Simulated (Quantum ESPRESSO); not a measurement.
# NaF (Fm-3m): a volume series of phonon spectra, part 5 of 8

Wanted: mode Grüneisen parameters of NaF and a free-energy fit over volumes.

Experimental results on record:
- volume expansion coefficient 95.1 1e-6/K and heat capacity C_P per formula unit 46.9 J/mol/K near room temperature (given in “High-Throughput Prediction of Finite-Temperature Properties using the Quasi-Harmonic Approximation”, 2016, arXiv:1603.06924)
- volume expansion coefficient 102.6 1e-6/K near room temperature (given in “Descriptors for thermal expansion in solids”, 2017, arXiv:1701.03966)

Quantum ESPRESSO 7.5; DFT LDA, scalar-relativistic, plane waves, GBRV ultrasoft pseudopotentials.

So far. Step 4 (Ground state at this cell): On a basis chosen for the relaxed cell the pressure is -0.004 GPa, small enough for phonons. Step 5 (Zone-centre response): The Born charges sum to zero within 0.0034 e; the rest is removed before use. Acoustic frequencies in this log differ from zero by the error of the sum rule, which ph.x does not impose.

## Step 6: Forces on a displaced cell, k-mesh 4×4×4

System of this step: NaF. Symmetry: Imm2, No. 44, orthorhombic system. Conventional cell: a = 6.396 Å, b = 9.046 Å, c = 6.396 Å, α = 90.00°, β = 90.00°, γ = 90.00°. Nearest to Na lie 6 F at 2.25 to 2.28 Å. Na has 6 F at 2.26 Å nearest. Nearest to Na lie 6 F at 2.26 Å. Nearest to F lie 6 Na at 2.26 Å. Farther neighbours and most contacts between anions are not listed.

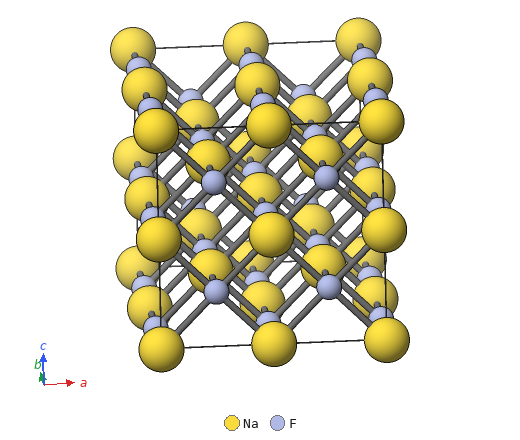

The cell of this step (sodium yellow, fluorine light blue). Some periodic images of atoms are drawn too.

The input, disp-00001.in:

```
&CONTROL
  calculation = 'scf'
  prefix      = 'x'
  outdir      = './tmp'
  pseudo_dir  = './pseudo'
  tprnfor     = .true.
  disk_io     = 'none'
/
&SYSTEM
  ibrav       = 0
  nat         = 16
  ntyp        = 2
  ecutwfc     = 45.0
  ecutrho     = 270.0
  occupations = 'fixed'
  nbnd        = 66
/
&ELECTRONS
  conv_thr         = 1.0d-11
  mixing_beta      = 0.7
  electron_maxstep = 100
/
ATOMIC_SPECIES
 Na     22.9898  Na.upf
 F      18.9984  F.upf
CELL_PARAMETERS angstrom
     0.000000000    4.522995094    4.522995094
     4.522995094    0.000000000    4.522995094
     4.522995094    4.522995094    0.000000000
ATOMIC_POSITIONS crystal
 Na     0.003126719   0.000000000   0.000000000
 Na     0.500000000   0.000000000   0.000000000
 Na     0.000000000   0.500000000   0.000000000
 Na     0.500000000   0.500000000   0.000000000
 Na     0.000000000   0.000000000   0.500000000
 Na     0.500000000   0.000000000   0.500000000
 Na     0.000000000   0.500000000   0.500000000
 Na     0.500000000   0.500000000   0.500000000
 F      0.250000000   0.250000000   0.250000000
 F      0.750000000   0.250000000   0.250000000
 F      0.250000000   0.750000000   0.250000000
 F      0.750000000   0.750000000   0.250000000
 F      0.250000000   0.250000000   0.750000000
 F      0.750000000   0.250000000   0.750000000
 F      0.250000000   0.750000000   0.750000000
 F      0.750000000   0.750000000   0.750000000
K_POINTS automatic
 4 4 4 0 0 0
```

Run with:

```
OMP_NUM_THREADS=1 mpirun -n 4 pw.x -nk 4 -in disp-00001.in > disp-00001.out
```

Output:

```text
[banner, memory and clock lines left out]
Program PWSCF v.7.5

     Message from routine setup:
     using ibrav=0 with symmetry is DISCOURAGED, use correct ibrav instead

     G-vector sticks info

     bravais-lattice index     =            0
     lattice parameter (alat)  =      12.0876  a.u.
     unit-cell volume          =    1248.8347 (a.u.)^3
     number of atoms/cell      =           16
     number of atomic types    =            2
     number of electrons       =       128.00
     number of Kohn-Sham states=           66
     kinetic-energy cutoff     =      45.0000  Ry
     charge density cutoff     =     270.0000  Ry
     scf convergence threshold =      1.0E-11
     mixing beta               =       0.7000
     number of iterations used =            8  plain     mixing
     Exchange-correlation=  SLA  PZ   NOGX NOGC
                           (   1   1   0   0   0   0   0)

     celldm(1)=  12.087597  celldm(2)=   0.000000  celldm(3)=   0.000000
     celldm(4)=   0.000000  celldm(5)=   0.000000  celldm(6)=   0.000000

     crystal axes: (cart. coord. in units of alat)
               a(1) = (   0.000000   0.707107   0.707107 )
               a(2) = (   0.707107   0.000000   0.707107 )
               a(3) = (   0.707107   0.707107   0.000000 )

     reciprocal axes: (cart. coord. in units 2 pi/alat)
               b(1) = ( -0.707107  0.707107  0.707107 )
               b(2) = (  0.707107 -0.707107  0.707107 )
               b(3) = (  0.707107  0.707107 -0.707107 )

     PseudoPot. # 1 for Na read from file:
     ./pseudo/Na.upf
     Pseudo is Ultrasoft, Zval =  9.0
     Using radial grid of  819 points,  5 beta functions with:
                l(1) =   0
                l(2) =   0
                l(3) =   1
                l(4) =   1
                l(5) =   2
     Q(r) pseudized with  8 coefficients,  rinner =    1.250   1.250   1.250
                                                       1.250   1.250

     PseudoPot. # 2 for F  read from file:
     ./pseudo/F.upf
     Pseudo is Ultrasoft, Zval =  7.0
     Using radial grid of  799 points,  4 beta functions with:
                l(1) =   0
                l(2) =   0
                l(3) =   1
                l(4) =   1
     Q(r) pseudized with  8 coefficients,  rinner =    0.950   0.950   0.950

     atomic species   valence    mass     pseudopotential
     Na                9.00    22.98980     Na( 1.00)
     F                 7.00    18.99840     F ( 1.00)

      4 Sym. Ops. (no inversion) found

   Cartesian axes

     site n.     atom                  positions (alat units)
         1        Na     tau(   1) = (   0.0000000   0.0022109   0.0022109  )
         2        Na     tau(   2) = (   0.0000000   0.3535534   0.3535534  )
         3        Na     tau(   3) = (   0.3535534   0.0000000   0.3535534  )
         4        Na     tau(   4) = (   0.3535534   0.3535534   0.7071068  )
         5        Na     tau(   5) = (   0.3535534   0.3535534   0.0000000  )
         6        Na     tau(   6) = (   0.3535534   0.7071068   0.3535534  )
         7        Na     tau(   7) = (   0.7071068   0.3535534   0.3535534  )
         8        Na     tau(   8) = (   0.7071068   0.7071068   0.7071068  )
         9        F      tau(   9) = (   0.3535534   0.3535534   0.3535534  )
        10        F      tau(  10) = (   0.3535534   0.7071068   0.7071068  )
        11        F      tau(  11) = (   0.7071068   0.3535534   0.7071068  )
        12        F      tau(  12) = (   0.7071068   0.7071068   1.0606602  )
        13        F      tau(  13) = (   0.7071068   0.7071068   0.3535534  )
        14        F      tau(  14) = (   0.7071068   1.0606602   0.7071068  )
        15        F      tau(  15) = (   1.0606602   0.7071068   0.7071068  )
        16        F      tau(  16) = (   1.0606602   1.0606602   1.0606602  )

     number of k points=    18
                       cart. coord. in units 2pi/alat
        k(    1) = (   0.0000000   0.0000000   0.0000000), wk =   0.0312500
        k(    2) = (   0.1767767   0.1767767  -0.1767767), wk =   0.1250000
        k(    3) = (  -0.3535534  -0.3535534   0.3535534), wk =   0.0625000
        k(    4) = (   0.3535534   0.0000000   0.0000000), wk =   0.0625000
        k(    5) = (  -0.1767767  -0.5303301   0.5303301), wk =   0.1250000
        k(    6) = (   0.0000000  -0.3535534   0.3535534), wk =   0.0625000
        k(    7) = (  -0.7071068   0.0000000   0.0000000), wk =   0.0312500
        k(    8) = (  -0.7071068   0.3535534   0.0000000), wk =   0.1250000
        k(    9) = (   0.1767767   0.1767767   0.1767767), wk =   0.1250000
        k(   10) = (  -0.3535534  -0.3535534  -0.3535534), wk =   0.0625000
        k(   11) = (   0.0000000   0.3535534   0.0000000), wk =   0.1250000
        k(   12) = (  -0.5303301  -0.1767767  -0.5303301), wk =   0.2500000
        k(   13) = (   0.5303301   0.1767767  -0.5303301), wk =   0.2500000
        k(   14) = (   0.1767767   0.5303301   0.5303301), wk =   0.1250000
        k(   15) = (  -0.3535534   0.0000000  -0.3535534), wk =   0.2500000
        k(   16) = (   0.0000000   0.3535534   0.3535534), wk =   0.0625000
        k(   17) = (   0.0000000  -0.7071068   0.0000000), wk =   0.0625000
        k(   18) = (   0.3535534  -0.7071068  -0.0000000), wk =   0.0625000

     Dense  grid:    93585 G-vectors     FFT dimensions: (  64,  64,  64)

     Smooth grid:    51109 G-vectors     FFT dimensions: (  54,  54,  54)

     Initial potential from superposition of free atoms

     starting charge     127.9558, renormalised to     128.0000
     Starting wfcs are   72 randomized atomic wfcs

     per-process dynamical memory:   112.8 Mb

     Self-consistent Calculation

     iteration #  1     ecut=    45.00 Ry     beta= 0.70
     Davidson diagonalization with overlap
     ethr =  1.00E-02,  avg # of iterations =  2.1

     total energy              =   -1150.68504594 Ry
     estimated scf accuracy    <       1.62764908 Ry

     iteration #  2     ecut=    45.00 Ry     beta= 0.70
     Davidson diagonalization with overlap
     ethr =  1.27E-03,  avg # of iterations =  3.0

     total energy              =   -1151.09287505 Ry
     estimated scf accuracy    <       1.88250167 Ry

     iteration #  3     ecut=    45.00 Ry     beta= 0.70
     Davidson diagonalization with overlap
     ethr =  1.27E-03,  avg # of iterations =  2.0

     total energy              =   -1151.45031781 Ry
     estimated scf accuracy    <       0.00638574 Ry

     iteration #  4     ecut=    45.00 Ry     beta= 0.70
     Davidson diagonalization with overlap
     ethr =  4.99E-06,  avg # of iterations =  3.8

     total energy              =   -1151.45178549 Ry
     estimated scf accuracy    <       0.00252613 Ry

     iteration #  5     ecut=    45.00 Ry     beta= 0.70
     Davidson diagonalization with overlap
     ethr =  1.97E-06,  avg # of iterations =  2.0

     total energy              =   -1151.45186193 Ry
     estimated scf accuracy    <       0.00029569 Ry

     iteration #  6     ecut=    45.00 Ry     beta= 0.70
     Davidson diagonalization with overlap
     ethr =  2.31E-07,  avg # of iterations =  2.0

     total energy              =   -1151.45195908 Ry
     estimated scf accuracy    <       0.00001573 Ry

     iteration #  7     ecut=    45.00 Ry     beta= 0.70
     Davidson diagonalization with overlap
     ethr =  1.23E-08,  avg # of iterations =  2.0

     total energy              =   -1151.45195033 Ry
     estimated scf accuracy    <       0.00003032 Ry

     iteration #  8     ecut=    45.00 Ry     beta= 0.70
     Davidson diagonalization with overlap
     ethr =  1.23E-08,  avg # of iterations =  2.0

     total energy              =   -1151.45195206 Ry
     estimated scf accuracy    <       0.00000358 Ry

     iteration #  9     ecut=    45.00 Ry     beta= 0.70
     Davidson diagonalization with overlap
     ethr =  2.80E-09,  avg # of iterations =  2.0

     total energy              =   -1151.45195182 Ry
     estimated scf accuracy    <       0.00000102 Ry

     iteration # 10     ecut=    45.00 Ry     beta= 0.70
     Davidson diagonalization with overlap
     ethr =  7.93E-10,  avg # of iterations =  2.0

     total energy              =   -1151.45195199 Ry
     estimated scf accuracy    <       0.00000001 Ry

     iteration # 11     ecut=    45.00 Ry     beta= 0.70
     Davidson diagonalization with overlap
     ethr =  9.12E-12,  avg # of iterations =  3.0

     total energy              =   -1151.45195200 Ry
     estimated scf accuracy    <          7.9E-10 Ry

     iteration # 12     ecut=    45.00 Ry     beta= 0.70
     Davidson diagonalization with overlap
     ethr =  6.17E-13,  avg # of iterations =  2.0

     total energy              =   -1151.45195200 Ry
     estimated scf accuracy    <          4.6E-11 Ry

     iteration # 13     ecut=    45.00 Ry     beta= 0.70
     Davidson diagonalization with overlap
     ethr =  1.00E-13,  avg # of iterations =  2.0

     End of self-consistent calculation

          k = 0.0000 0.0000 0.0000 (  6375 PWs)   bands (ev):

   -45.2382 -45.2176 -45.2175 -45.2175 -45.2175 -45.2113 -45.2113 -45.2113
   -18.7509 -18.7508 -18.7504 -18.7503 -18.0060 -17.8784 -17.8782 -17.8782
   -17.7587 -17.7578 -17.7573 -17.7573 -17.7573 -17.7573 -17.7075 -17.7040
   -17.7007 -17.7007 -17.7007 -17.7007 -17.7006 -17.7006 -17.6910 -17.6898
   -17.6895 -17.6852 -17.6821 -17.6780 -16.7674 -16.7674 -16.7673 -16.7672
    -0.9312  -0.9310  -0.9309  -0.9309  -0.5521  -0.5519  -0.5517   0.4439
     0.4441   0.4445   0.4448   0.4452   0.4453   0.5920   0.5924   0.5924
     0.5924   0.5929   0.5930   0.5934   0.5936   0.9064   0.9065   0.9068
     7.2451  11.7309

          k = 0.1768 0.1768-0.1768 (  6345 PWs)   bands (ev):

   -45.2352 -45.2205 -45.2166 -45.2166 -45.2165 -45.2122 -45.2122 -45.2121
   -18.6886 -18.6737 -18.6732 -18.6729 -18.2368 -18.1344 -18.1342 -18.1341
   -17.8156 -17.8140 -17.8125 -17.7490 -17.7490 -17.7490 -17.7214 -17.7210
   -17.7205 -17.7090 -17.7090 -17.7090 -17.6984 -17.6984 -17.6874 -17.6874
   -17.4295 -17.3636 -17.3627 -17.3618 -16.8555 -16.8409 -16.8407 -16.8405
    -0.7947  -0.7946  -0.7945  -0.7128  -0.4901  -0.4898  -0.4896   0.3188
     0.3192   0.3201   0.4588   0.4590   0.4603   0.4656   0.4658   0.4667
     0.5633   0.5698   0.5701   0.5706   0.6375   0.6379   0.8592   0.8594
     7.8282  10.7696

          k =-0.3536-0.3536 0.3536 (  6394 PWs)   bands (ev):

[...]
9.2016   9.2016

          k = 0.3536 0.0000 0.0000 (  6374 PWs)   bands (ev):

[...]
8.0103  11.5758

          k =-0.1768-0.5303 0.5303 (  6359 PWs)   bands (ev):

[...]
9.1010  10.0879

          k = 0.0000-0.3536 0.3536 (  6375 PWs)   bands (ev):

[...]
8.6582  10.6161

          k =-0.7071 0.0000 0.0000 (  6386 PWs)   bands (ev):

[...]
9.7984   9.7985

          k =-0.7071 0.3536 0.0000 (  6352 PWs)   bands (ev):

[...]
10.2607  10.2612

          k = 0.1768 0.1768 0.1768 (  6345 PWs)   bands (ev):

[...]
7.8282  10.7696

          k =-0.3536-0.3536-0.3536 (  6394 PWs)   bands (ev):

[...]
9.1995   9.2038

          k = 0.0000 0.3536 0.0000 (  6374 PWs)   bands (ev):

[...]
8.0103  11.5772

          k =-0.5303-0.1768-0.5303 (  6359 PWs)   bands (ev):

[...]
9.1010  10.0880

          k = 0.5303 0.1768-0.5303 (  6359 PWs)   bands (ev):

[...]
9.1010  10.0879

          k = 0.1768 0.5303 0.5303 (  6359 PWs)   bands (ev):

[...]
9.1010  10.0880

          k =-0.3536 0.0000-0.3536 (  6375 PWs)   bands (ev):

[...]
8.6582  10.6165

          k = 0.0000 0.3536 0.3536 (  6375 PWs)   bands (ev):

[...]
8.6582  10.6161

          k = 0.0000-0.7071 0.0000 (  6386 PWs)   bands (ev):

[...]
9.7973   9.7995

          k = 0.3536-0.7071-0.0000 (  6352 PWs)   bands (ev):

   -45.2228 -45.2225 -45.2225 -45.2223 -45.2131 -45.2130 -45.2130 -45.2130
   -18.4949 -18.4940 -18.4807 -18.4802 -18.4341 -18.4339 -18.4205 -18.4204
   -17.8039 -17.8030 -17.8030 -17.8020 -17.7435 -17.7435 -17.7429 -17.7429
   -17.7355 -17.7348 -17.7348 -17.7341 -17.7042 -17.7041 -17.7039 -17.7039
   -17.0735 -17.0721 -17.0687 -17.0675 -17.0322 -17.0320 -17.0280 -17.0276
    -0.3511  -0.3510  -0.3397  -0.3394  -0.2937  -0.2933  -0.2928  -0.2924
    -0.0009  -0.0008   0.0005   0.0005   0.4414   0.4415   0.4439   0.4440
     0.5343   0.5344   0.5355   0.5356   0.6430   0.6433   0.6568   0.6571
    10.2588  10.2617

     highest occupied, lowest unoccupied level (ev):     0.9068    7.2451

!    total energy              =   -1151.45195200 Ry
     estimated scf accuracy    <          7.6E-12 Ry

     The total energy is the sum of the following terms:
     one-electron contribution =    -666.38626240 Ry
     hartree contribution      =     387.45273270 Ry
     xc contribution           =    -186.13593991 Ry
     ewald contribution        =    -686.38248239 Ry

     convergence has been achieved in  13 iterations

     Forces acting on atoms (cartesian axes, Ry/au):

     atom    1 type  1   force =     0.00000000   -0.00259234   -0.00259234
     atom    2 type  1   force =     0.00000000    0.00071732    0.00071732
     atom    3 type  1   force =     0.00047128   -0.00009570    0.00024588
     atom    4 type  1   force =    -0.00047128    0.00024588   -0.00009570
     atom    5 type  1   force =     0.00047128    0.00024588   -0.00009570
     atom    6 type  1   force =    -0.00047128   -0.00009570    0.00024588
     atom    7 type  1   force =    -0.00000000   -0.00022538   -0.00022538
     atom    8 type  1   force =     0.00000000    0.00017759    0.00017759
     atom    9 type  2   force =    -0.00000250   -0.00007049   -0.00007049
     atom   10 type  2   force =    -0.00000418    0.00013616    0.00013616
     atom   11 type  2   force =     0.00000000    0.00064927    0.00013394
     atom   12 type  2   force =     0.00000000    0.00013781    0.00057010
     atom   13 type  2   force =    -0.00000000    0.00013394    0.00064927
     atom   14 type  2   force =     0.00000000    0.00057010    0.00013781
     atom   15 type  2   force =     0.00000418    0.00013616    0.00013616
     atom   16 type  2   force =     0.00000250   -0.00007049   -0.00007049

     Total force =     0.004179     Total SCF correction =     0.000000
     Message from routine punch:
     Nothing written, as per user request (disk_io='none')
```

The job ended after 27 s (4 MPI ranks of AMD EPYC 9R45, shared host).

Numbers from this step:

```
gap on the k-mesh : 6.338 eV
```

Force by atom:

```csv
atom,x (eV/Å),y (eV/Å),z (eV/Å),size
Na1,0.0000,-0.0667,-0.0667,0.0943
Na2,0.0000,0.0184,0.0184,0.0261
Na3,0.0121,-0.0025,0.0063,0.0139
Na4,-0.0121,0.0063,-0.0025,0.0139
Na5,0.0121,0.0063,-0.0025,0.0139
Na6,-0.0121,-0.0025,0.0063,0.0139
Na7,0.0000,-0.0058,-0.0058,0.0082
Na8,0.0000,0.0046,0.0046,0.0065
F9,-0.0001,-0.0018,-0.0018,0.0026
F10,-0.0001,0.0035,0.0035,0.0050
F11,0.0000,0.0167,0.0034,0.0170
F12,0.0000,0.0035,0.0147,0.0151
F13,0.0000,0.0034,0.0167,0.0170
F14,0.0000,0.0147,0.0035,0.0151
F15,0.0001,0.0035,0.0035,0.0050
F16,0.0001,-0.0018,-0.0018,0.0026
```

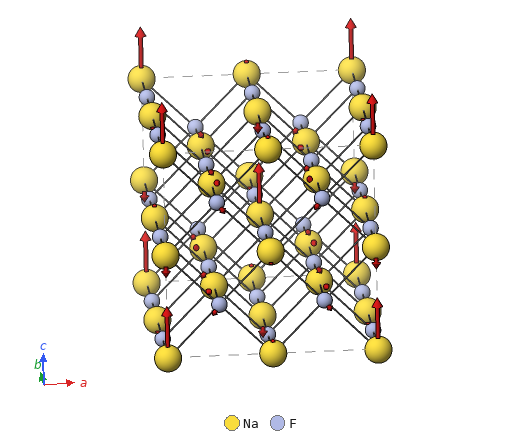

Force as arrows, the longest 0.0943 eV/Å. Some periodic images of atoms are drawn too.

At this level the gap is 6.34 eV on the k-mesh of the self-consistent run, which can miss the band edges.

## Step 7: Forces on a displaced cell, k-mesh 4×4×4 (run 2)

One atom (for the harmonic constants) or a pair of atoms (for the cubic ones) is moved by a few hundredths of an ångström; the forces on all atoms give a column of force constants. The threshold is tight because the forces are small.

disp-00002.in, as its differences from disp-00001.in of step 6:

```diff
@@ -30,3 +30,3 @@
 ATOMIC_POSITIONS crystal
- Na     0.003126719   0.000000000   0.000000000
+ Na     0.000000000   0.000000000   0.000000000
  Na     0.500000000   0.000000000   0.000000000
@@ -38,3 +38,3 @@
  Na     0.500000000   0.500000000   0.500000000
- F      0.250000000   0.250000000   0.250000000
+ F      0.253126719   0.250000000   0.250000000
  F      0.750000000   0.250000000   0.250000000
```

Run with:

```
OMP_NUM_THREADS=1 mpirun -n 4 pw.x -nk 4 -in disp-00002.in > disp-00002.out
```

Output:

```text
[banner, memory and clock lines left out]
Program PWSCF v.7.5

     Message from routine setup:
     using ibrav=0 with symmetry is DISCOURAGED, use correct ibrav instead

     G-vector sticks info

     bravais-lattice index     =            0
     lattice parameter (alat)  =      12.0876  a.u.
     unit-cell volume          =    1248.8347 (a.u.)^3
     number of atoms/cell      =           16
     number of atomic types    =            2
     number of electrons       =       128.00
[...]
atom    1 type  1   force =     0.00000273   -0.00007042   -0.00007042
     atom    2 type  1   force =     0.00000263    0.00013619    0.00013619
     atom    3 type  1   force =    -0.00000000    0.00056999    0.00013807
[...]
atom   15 type  2   force =    -0.00000000   -0.00011297   -0.00011297
     atom   16 type  2   force =     0.00000000    0.00009685    0.00009685

     Total force =     0.003918     Total SCF correction =     0.000000
     Message from routine punch:
     Nothing written, as per user request (disk_io='none')
[key lines of the parts left out:]
!    total energy              =   -1151.45195179 Ry
convergence has been achieved in  15 iterations
```

The job ended after 31 s (4 MPI ranks; 2 min of CPU time).

(Part 5 of 8 ends here.)

[Logs are printed without paths, hosts, clocks, repeated set-up lines and the standing remarks that a program may print on its own settings, such as how far it seeks lower states.]

[Hosts, paths, dates, database ids (printed as entryN), source tags and the programs' standing remarks are cut or masked in the printed files.]

[A step with changed settings may run another functional than the one named; its input shows which.]

[Of the runs on displaced cells, only some may be shown.]
